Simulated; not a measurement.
A series of runs on TiO2 (Anatase).

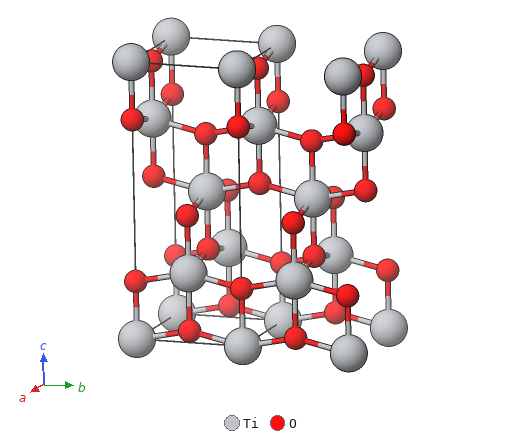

The structure (titanium light grey, oxygen red). 1×2×1 conventional cells are drawn. Some periodic images of atoms are drawn too.

```xyz
6
Lattice="-1.8921 1.8921 4.7573 1.8921 -1.8921 4.7573 1.8921 1.8921 -4.7573" Properties=species:S:1:pos:R:3 pbc="T T T"
Ti    0.0000    0.0000    0.0000
Ti    0.0000    1.8921    2.3786
O     0.0000    0.0000    1.9800
O     0.0000    1.8921    4.3586
O     0.0000    1.8921    0.3987
O     0.0000    0.0000    7.5346
```

The cell and positions come from the Crystallography Open Database and are kept as given unless a step says otherwise. PAW set soft_2, made with PBE.

Gaps on one mesh (6×6×6 mesh, 284 empty bands, screening to 150 eV) as the start is changed. Program: an electronic-structure code.

```tsv
run	U (eV)	start gap (eV)	G0W0 gap (eV)
PBE	0	2.167	3.621
PBE+U(Ti-d,3)	3	2.539	3.513
PBE+U(Ti-d,5)	5	2.840	3.456
```

Question: Fit the last column against U by a straight line and predict the withheld run, PBE+U(Ti-d,1) (U = 1). How good is the prediction?

Least squares: the means are x = 2.667 and y = 3.530 eV; Σ(x − x̄)(y − ȳ) = -0.4199 and Σ(x − x̄)² = 12.67, so the slope is -0.03315.

G0W0: 3.618 −0.0332 x eV, with an r.m.s. residual of 0.004 eV. It predicts 3.585 eV; the run gave 3.582 eV, a miss of −0.003 eV, 2 % of the range of the series. The prediction is good.

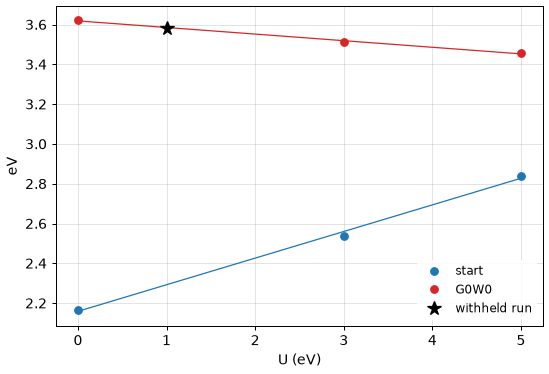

The fit and the withheld run.

The slopes are 0.134 (start) and -0.033 (G0W0) eV per unit.

Limits: not at the basis limit.

Measured cost of this study's runs, whether or not they are used above (G0W0, TiO2, 6 atoms, k-mesh 6×6×6, cutoff 420 eV, 284 empty bands, screening cutoff 150 eV, contour deformation), all on 1 × NVIDIA H100 80GB HBM3 (shared by up to 3 runs) with 3 threads of AMD EPYC 7R13 (Zen 3), shared host:

| level | runs | wall time |
| --- | --- | --- |
| PBE | 1 | 62 s |
| PBE+U | 3 | 23 to 24 s each |

[Paths, hosts, dates, memory and timing lines, banners, echoed tables and standing remarks are left out of the program output.]

[Logs are printed without paths, hosts, clocks, repeated set-up lines and the standing remarks that a program may print on its own settings, such as how far it seeks lower states.]

[Runs of the session that timed out or met a known fault of the program may be left out.]

[Cells called generated may have been cut or substituted from an entry of the Crystallography Open Database or the Materials Project.]

[Hosts, paths, dates, database ids (printed as entryN), source tags and the programs' standing remarks are cut or masked in the printed files.]
